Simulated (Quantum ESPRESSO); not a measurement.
# The (110) face of bcc Rb (4-atom slab): surface electronic structure, part 9 of 9

How far below the vacuum do the levels of the (110) face of bcc Rb (4-atom slab) lie, and where along the normal do they sit?

Quantum ESPRESSO 7.5; DFT, PBEsol, plane waves, ultrasoft GBRV pseudopotentials, scalar-relativistic (the session's first sound run).

So far, work function, upper face (eV): step 7 (planar potential and vacuum level) 2.28; step 11 (LDA ultrasoft GBRV, potentials gbrv-LDA-1.5) 2.41.

## Step 12: With LDA

Level of this step: DFT, LDA, plane waves, ultrasoft GBRV pseudopotentials, scalar-relativistic (Quantum ESPRESSO).

The run is repeated with LDA on the same cell, to see how much the levels hang on the functional.

The input, bands.in:

```
&control
  calculation = 'bands'
  prefix = 'pes'
  outdir = './tmp'
  pseudo_dir = './pp'
  verbosity = 'high'
/
&system
  ibrav = 0
  nat = 4
  ntyp = 1
  ecutwfc = 40.0
  ecutrho = 200.0
  occupations = 'smearing'
  nbnd = 36
  smearing = 'fd'
  degauss = 0.00367
/
&electrons
  conv_thr = 4e-09
  mixing_beta = 0.3
  electron_maxstep = 120
  mixing_mode = 'local-TF'
  diago_full_acc = .true.
/
ATOMIC_SPECIES
Rb 85.4678 rb_lda_v1.uspp.F.UPF
CELL_PARAMETERS angstrom
 4.854072150 0.000000000 0.000000000
 -6.472094580 4.576462910 0.000000000
 0.000000000 0.000000000 27.889998680
ATOMIC_POSITIONS crystal
Rb 0.000000000 0.000000000 0.713158850
Rb -0.000000200 0.500000000 0.571052950
Rb 0.000000000 0.000000000 0.428947070
Rb -0.000000200 0.500000000 0.286841160
K_POINTS crystal
40
 0.50000000 0.00000000 0.00000000 1
 0.45833333 0.00000000 0.00000000 1
 0.41666667 0.00000000 0.00000000 1
 0.37500000 0.00000000 0.00000000 1
 0.33333333 0.00000000 0.00000000 1
 0.29166667 0.00000000 0.00000000 1
 ! [... 32 more points ...]
 0.05000000 0.05000000 0.00000000 1
 0.02500000 0.02500000 0.00000000 1
```

Run with:

```console
> OMP_NUM_THREADS=1 mpirun -n 8 pw.x -nk 8 -in bands.in > bands.out
```

What it wrote:

```text
[banner, memory and clock lines left out]
Program PWSCF v.7.5 starts

          URL

     Atomic positions and unit cell read from directory:
     ./tmp/pes.save/

     Message from routine setup:
     using ibrav=0 with symmetry is DISCOURAGED, use correct ibrav instead

     G-vector sticks info

     bravais-lattice index     =            0
     lattice parameter (alat)  =       9.1729  a.u.
     unit-cell volume          =    4181.0106 (a.u.)^3
     number of atoms/cell      =            4
     number of atomic types    =            1
     number of electrons       =        36.00
     number of Kohn-Sham states=           36
     kinetic-energy cutoff     =      40.0000  Ry
     charge density cutoff     =     200.0000  Ry
     Exchange-correlation= SLA  PZ   NOGX NOGC
                           (   1   1   0   0   0   0   0)

     celldm(1)=   9.172867  celldm(2)=   0.000000  celldm(3)=   0.000000
     celldm(4)=   0.000000  celldm(5)=   0.000000  celldm(6)=   0.000000

     crystal axes: (cart. coord. in units of alat)
               a(1) = (   1.000000   0.000000   0.000000 )
               a(2) = (  -1.333333   0.942809   0.000000 )
               a(3) = (   0.000000   0.000000   5.745691 )

     reciprocal axes: (cart. coord. in units 2 pi/alat)
               b(1) = (  1.000000  1.414213 -0.000000 )
               b(2) = (  0.000000  1.060660  0.000000 )
               b(3) = (  0.000000 -0.000000  0.174043 )

     PseudoPot. # 1 for Rb read from file:
     ./pp/rb_lda_v1.uspp.F.UPF
     Pseudo is Ultrasoft + core correction, Zval =  9.0
     Generated by new atomic code, or converted to UPF format
     Using radial grid of  881 points,  6 beta functions with:
                l(1) =   0
                l(2) =   0
                l(3) =   1
                l(4) =   1
                l(5) =   2
                l(6) =   2
     Q(r) pseudized with  8 coefficients,  rinner =    1.900   1.900   1.900
                                                       1.900   1.900

     atomic species   valence    mass     pseudopotential
     Rb                9.00    85.46780     Rb( 1.00)

      4 Sym. Ops., with inversion, found ( 2 have fractional translation)

                                    s                        frac. trans.

      isym =  1     identity

 cryst.   s( 1) = (     1          0          0      )
                  (     0          1          0      )
                  (     0          0          1      )

 cart.    s( 1) = (  1.0000000  0.0000000  0.0000000 )
                  (  0.0000000  1.0000000  0.0000000 )
                  (  0.0000000  0.0000000  1.0000000 )

      isym =  2     180 deg rotation - cart. axis [0,0,1]

 cryst.   s( 2) = (    -1          0          0      )
                  (     0         -1          0      )
                  (     0          0          1      )

 cart.    s( 2) = ( -1.0000000 -0.0000000  0.0000000 )
                  (  0.0000000 -1.0000000  0.0000000 )
                  (  0.0000000  0.0000000  1.0000000 )

      isym =  3     inversion

 cryst.   s( 3) = (    -1          0          0      )    f =(  0.0000002 )
                  (     0         -1          0      )       ( -0.5000000 )
                  (     0          0         -1      )       ( -0.0000000 )

 cart.    s( 3) = ( -1.0000000 -0.0000000  0.0000000 )    f =(  0.6666667 )
                  (  0.0000000 -1.0000000  0.0000000 )       ( -0.4714045 )
                  (  0.0000000  0.0000000 -1.0000000 )       ( -0.0000001 )

      isym =  4     inv. 180 deg rotation - cart. axis [0,0,1]

 cryst.   s( 4) = (     1          0          0      )    f =( -0.0000002 )
                  (     0          1          0      )       (  0.5000000 )
                  (     0          0         -1      )       ( -0.0000000 )

 cart.    s( 4) = (  1.0000000  0.0000000  0.0000000 )    f =( -0.6666667 )
                  (  0.0000000  1.0000000  0.0000000 )       (  0.4714045 )
                  (  0.0000000  0.0000000 -1.0000000 )       ( -0.0000001 )

   Cartesian axes

     site n.     atom                  positions (alat units)
         1        Rb     tau(   1) = (   0.0000000   0.0000000   4.0975904  )
         2        Rb     tau(   2) = (  -0.6666667   0.4714045   3.2810938  )
         3        Rb     tau(   3) = (   0.0000000   0.0000000   2.4645973  )
         4        Rb     tau(   4) = (  -0.6666667   0.4714045   1.6481007  )

   Crystallographic axes

     site n.     atom                  positions (cryst. coord.)
         1        Rb     tau(   1) = (  0.0000000  0.0000000  0.7131589  )
         2        Rb     tau(   2) = ( -0.0000002  0.5000000  0.5710530  )
         3        Rb     tau(   3) = (  0.0000000  0.0000000  0.4289471  )
         4        Rb     tau(   4) = ( -0.0000002  0.5000000  0.2868412  )

     number of k points=    40  Fermi-Dirac smearing, width (Ry)=  0.0037
                       cart. coord. in units 2pi/alat
        k(    1) = (   0.5000000   0.7071066   0.0000000), wk =   0.0500000
        k(    2) = (   0.4583333   0.6481811   0.0000000), wk =   0.0500000
        k(    3) = (   0.4166667   0.5892555   0.0000000), wk =   0.0500000
        k(    4) = (   0.3750000   0.5303300   0.0000000), wk =   0.0500000
        k(    5) = (   0.3333333   0.4714044   0.0000000), wk =   0.0500000
        k(    6) = (   0.2916667   0.4124789   0.0000000), wk =   0.0500000
        k(    7) = (   0.2500000   0.3535533   0.0000000), wk =   0.0500000
        k(    8) = (   0.2083333   0.2946278   0.0000000), wk =   0.0500000
        k(    9) = (   0.1666667   0.2357022   0.0000000), wk =   0.0500000
        k(   10) = (   0.1250000   0.1767767   0.0000000), wk =   0.0500000
        k(   11) = (   0.0833333   0.1178511   0.0000000), wk =   0.0500000
        k(   12) = (   0.0416667   0.0589256   0.0000000), wk =   0.0500000
        k(   13) = (   0.0000000   0.0000000   0.0000000), wk =   0.0500000
        k(   14) = (   0.0000000   0.0662913   0.0000000), wk =   0.0500000
        k(   15) = (   0.0000000   0.1325825   0.0000000), wk =   0.0500000
        k(   16) = (   0.0000000   0.1988738   0.0000000), wk =   0.0500000
[...]
cryst. coord.
[...]
k(   33) = (   0.2000000   0.2000000   0.0000000), wk =   0.0500000
        k(   34) = (   0.1750000   0.1750000   0.0000000), wk =   0.0500000
        k(   35) = (   0.1500000   0.1500000   0.0000000), wk =   0.0500000
        k(   36) = (   0.1250000   0.1250000   0.0000000), wk =   0.0500000
        k(   37) = (   0.1000000   0.1000000   0.0000000), wk =   0.0500000
        k(   38) = (   0.0750000   0.0750000   0.0000000), wk =   0.0500000
        k(   39) = (   0.0500000   0.0500000   0.0000000), wk =   0.0500000
        k(   40) = (   0.0250000   0.0250000   0.0000000), wk =   0.0500000

     Dense  grid:   199847 G-vectors     FFT dimensions: (  45,  72, 240)

     Smooth grid:   143007 G-vectors     FFT dimensions: (  40,  64, 216)

     Dynamical RAM for                 wfc:       9.81 MB

     Dynamical RAM for     wfc (w. buffer):       9.81 MB

     Dynamical RAM for           str. fact:       3.05 MB

     Dynamical RAM for           local pot:       0.00 MB

     Dynamical RAM for          nlocal pot:      19.62 MB

     Dynamical RAM for                qrad:       1.14 MB

     Dynamical RAM for          rho,v,vnew:      26.95 MB

     Dynamical RAM for           G-vectors:      12.53 MB

     Dynamical RAM for          h,s,v(r/c):       0.24 MB

     Dynamical RAM for          <psi|beta>:       0.04 MB

     Dynamical RAM for                 psi:      19.62 MB

     Dynamical RAM for                hpsi:      19.62 MB

     Dynamical RAM for                spsi:      19.62 MB

     Dynamical RAM for      wfcinit/wfcrot:      19.65 MB

     Dynamical RAM for           addusdens:      75.09 MB

     The potential is recalculated from file :
     ./tmp/pes.save/charge-density

     negative rho (up, down):  2.542E-01 0.000E+00
     Starting wfcs are   40 randomized atomic wfcs

     Band Structure Calculation
     Davidson diagonalization with overlap

     Computing kpt #:     1  of     5 on this pool

     Computing kpt #:     2  of     5 on this pool

     Computing kpt #:     3  of     5 on this pool

     Computing kpt #:     4  of     5 on this pool

     Computing kpt #:     5  of     5 on this pool

     ethr =  1.11E-11,  avg # of iterations = 69.5

     End of band structure calculation

          k = 0.5000 0.7071 0.0000 ( 17886 PWs)   bands (ev):

   -28.9161 -28.9161 -28.7297 -28.7277 -13.0425 -13.0424 -13.0099 -13.0096
   -13.0007 -13.0006 -12.8730 -12.8574 -12.8392 -12.8247 -12.8182 -12.7855
     0.4326   0.7926   0.9914   1.0771   1.2360   1.2487   1.3851   1.8802
     1.8936   2.6389   2.7266   2.9129   2.9448   3.0221   3.2576   3.3151
     3.6505   3.7628   3.9289   3.9353

          k = 0.4583 0.6482 0.0000 ( 17856 PWs)   bands (ev):

   -28.9162 -28.9162 -28.7297 -28.7278 -13.0408 -13.0407 -13.0100 -13.0098
   -13.0012 -13.0012 -12.8712 -12.8558 -12.8397 -12.8273 -12.8157 -12.7860
     0.4784   0.8367   1.0035   1.0927   1.2648   1.2714   1.3567   1.8996
     1.9153   2.3597   2.5089   2.7170   3.0074   3.0272   3.2861   3.4862
     3.6306   3.6986   3.9104   4.0962

          k = 0.4167 0.5893 0.0000 ( 17872 PWs)   bands (ev):

   -28.9164 -28.9164 -28.7298 -28.7281 -13.0358 -13.0358 -13.0104 -13.0104
   -13.0026 -13.0025 -12.8659 -12.8513 -12.8409 -12.8316 -12.8115 -12.7877
     0.6129   0.9649   1.0406   1.1393   1.2180   1.3086   1.3383   1.9574
     1.9814   1.9828   2.1162   2.4928   2.7668   2.8843   3.2912   3.5841
     3.6037   3.8662   4.1148   4.1506

          k = 0.3750 0.5303 0.0000 ( 17872 PWs)   bands (ev):

   -28.9167 -28.9166 -28.7299 -28.7286 -13.0280 -13.0280 -13.0113 -13.0111
   -13.0041 -13.0038 -12.8575 -12.8442 -12.8422 -12.8354 -12.8072 -12.7903
     0.8267   0.9051   1.1043   1.1519   1.1613   1.2166   1.4454   1.6991
     1.8387   2.0520   2.0947   2.3337   2.3787   2.7519   3.2975   3.5412
     3.7301   4.0214   4.0973   4.1283

          k = 0.3333 0.4714 0.0000 ( 17836 PWs)   bands (ev):

[...]
3.6693   3.9176   4.0018   4.1762

          k = 0.2917 0.4125 0.0000 ( 17821 PWs)   bands (ev):

[...]
3.5805   3.5908   4.1357   4.1721

          k = 0.2500 0.3536 0.0000 ( 17811 PWs)   bands (ev):

[...]
3.4259   3.6993   4.0353   4.0659

          k = 0.2083 0.2946 0.0000 ( 17811 PWs)   bands (ev):

[...]
3.5567   3.8884   3.9083   4.1043

          k = 0.1667 0.2357 0.0000 ( 17843 PWs)   bands (ev):

[...]
3.6437   4.0855   4.0898   4.1298

          k = 0.1250 0.1768 0.0000 ( 17859 PWs)   bands (ev):

[...]
3.9162   4.0656   4.1759   4.3832

          k = 0.0833 0.1179 0.0000 ( 17855 PWs)   bands (ev):

[...]
4.1451   4.2781   4.3015   4.5152

          k = 0.0417 0.0589 0.0000 ( 17833 PWs)   bands (ev):

[...]
4.1543   4.3974   4.4167   4.4651

          k = 0.0000 0.0000 0.0000 ( 17831 PWs)   bands (ev):

[...]
4.1900   4.3315   4.3887   4.4620

          k = 0.0000 0.0663 0.0000 ( 17847 PWs)   bands (ev):

[...]
4.1535   4.3164   4.3168   4.3590

          k = 0.0000 0.1326 0.0000 ( 17863 PWs)   bands (ev):

[...]
4.1323   4.2162   4.2820   4.2828

          k = 0.0000 0.1989 0.0000 ( 17866 PWs)   bands (ev):

[...]
4.1992   4.2110   4.3091   4.3190

[...]
k = 0.2000 0.4950 0.0000 ( 17867 PWs)   bands (ev):

[...]
3.6130   3.8434   3.9054   4.2316

          k = 0.1750 0.4331 0.0000 ( 17844 PWs)   bands (ev):

[...]
3.6122   3.7560   4.0945   4.2001

          k = 0.1500 0.3712 0.0000 ( 17839 PWs)   bands (ev):

[...]
3.6372   3.9118   4.0831   4.1466

          k = 0.1250 0.3094 0.0000 ( 17826 PWs)   bands (ev):

[...]
3.7164   3.9535   4.1377   4.2070

          k = 0.1000 0.2475 0.0000 ( 17831 PWs)   bands (ev):

[...]
3.8946   4.0875   4.1436   4.3081

          k = 0.0750 0.1856 0.0000 ( 17854 PWs)   bands (ev):

[...]
4.0951   4.1467   4.1837   4.4489

          k = 0.0500 0.1237 0.0000 ( 17865 PWs)   bands (ev):

   -28.9203 -28.9203 -28.7340 -28.7317 -13.0254 -13.0249 -12.9682 -12.9680
   -12.9531 -12.9530 -12.8441 -12.8081 -12.7886 -12.7861 -12.7763 -12.7752
    -1.6613  -1.3175  -0.7521  -0.0597   0.9400   1.3338   1.8861   2.4546
     2.5810   2.6115   2.6599   2.9455   3.3524   3.4005   3.4509   3.8619
     4.1430   4.3176   4.3626   4.4702

          k = 0.0250 0.0619 0.0000 ( 17852 PWs)   bands (ev):

   -28.9205 -28.9205 -28.7343 -28.7319 -13.0267 -13.0259 -12.9630 -12.9629
   -12.9495 -12.9495 -12.8457 -12.8017 -12.7903 -12.7816 -12.7723 -12.7720
    -1.7688  -1.4221  -0.8543  -0.1630   0.8909   1.2641   1.8341   2.5621
     2.6011   2.6317   2.7990   3.1176   3.4521   3.4642   3.4980   3.8430
     4.1566   4.3845   4.3923   4.4448

     XML data file, pseudopotentials, collected wavefunctions

                                        0.00s GPU  (     324 calls)
```

Wall time 3.1 min (8 MPI ranks of Arm Neoverse N1, shared host).

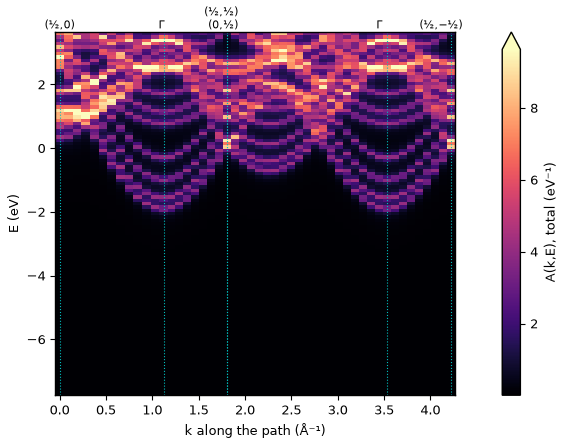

A(k,E), total over k along the path and E. Zero: Fermi level.

Peaks of A(k,E) at the labelled points: for each region the eleven nearest the zero at most, each over 6 % of that point's highest, and the highest may be left out; weight and spread sum the levels within three half widths or 0.3 eV, so near peaks share levels. Peaks of the spectral function, the first 40 of 114 rows:

```tsv
point	weight on	E (eV)	A (1/eV)	weight near the peak	rms spread of levels (eV)
(½,0)	total	0.34	4.474	1	0
(½,0)	total	0.7	5.432	3	0.119
(½,0)	total	0.96	8.123	5	0.169
(½,0)	total	1.14	10.28	5	0.138
(½,0)	total	1.8	8.35	2	0.007
(½,0)	total	2.62	7.609	4	0.127
(½,0)	total	2.84	10.85	5	0.143
(½,0)	total	3.18	8.345	3	0.127
(½,0)	top	0.34	0.707	0.144	0
(½,0)	top	0.7	1.632	0.729	0.131
(½,0)	top	0.98	1.846	1.218	0.183
(½,0)	top	1.14	2.442	1.027	0.122
(½,0)	top	1.8	3.722	0.92	0.007
(½,0)	top	2.56	1.851	1.11	0.131
(½,0)	top	2.84	3.266	1.359	0.141
(½,0)	top	3.2	1.805	0.654	0.134
(½,0)	middle	0.34	1.566	0.371	0
(½,0)	middle	0.9	2.062	1.233	0.14
(½,0)	middle	1.16	3.407	1.506	0.143
(½,0)	middle	1.78	0.239	0.025	0.007
(½,0)	middle	2.62	2.154	0.667	0.087
(½,0)	middle	2.92	1.766	1.285	0.223
(½,0)	middle	3.18	2.821	0.998	0.117
(½,0)	middle	3.56	1.907	0.604	0.07
Γ	total	-1.9	4.236	1	0
Γ	total	-1.56	4.26	1	0
Γ	total	-0.98	4.163	1	0
Γ	total	-0.3	4.087	1	0
Γ	total	0.78	4.278	1	0
Γ	total	1.14	4.318	1	0
Γ	total	1.72	4.286	1	0
Γ	total	2.48	9.416	4	0.121
Γ	total	2.76	5.795	4	0.121
Γ	total	3.1	5.259	3	0.135
Γ	total	3.38	10.66	4	0.14
Γ	top	-1.9	0.67	0.147	0
Γ	top	-1.56	1.399	0.339	0
Γ	top	-0.98	1.344	0.326	0
Γ	top	-0.3	0.873	0.211	0
Γ	top	0.78	1.286	0.302	0
```

Levels are drawn here with a half width of 0.08 eV, so heights of A(k,E) don't compare between steps with other widths.

## Step 13: Results

- work function: 2.28 eV

In words: The Fermi level of the (110) face of bcc Rb (4-atom slab) lies 2.28 eV below the vacuum. At 21.2 eV the valence spectrum has its highest listed peak within 10.8 eV at 0.2 eV (Rb 4d). The shell named is the one with most of the intensity, cross sections included, not always the one with most states there. In the main run, from 1486.7 eV towards hard X-rays the Rb 4s share grows by 29 points, as its cross section falls more slowly with photon energy than those of the shells it gains on. Small or evenly spaced maxima in the DOS and spectra can be ripples of the k-mesh or the slab's few quantum-well levels. The slab's own atoms span 11.9 Å, so bulk bands appear as a few quantum-well levels, and states of the two faces can mix.

[Logs are printed without paths, hosts, clocks, repeated set-up lines and the standing remarks that a program may print on its own settings, such as how far it seeks lower states.]

[Hosts, paths, dates, database ids (printed as entryN), source tags and the programs' standing remarks are cut or masked in the printed files.]

[Maps of the electrostatic potential energy from the unnamed code leave out the sawtooth potential of an applied field or a dipole correction, so their vacuum need not be flat; work functions include it.]
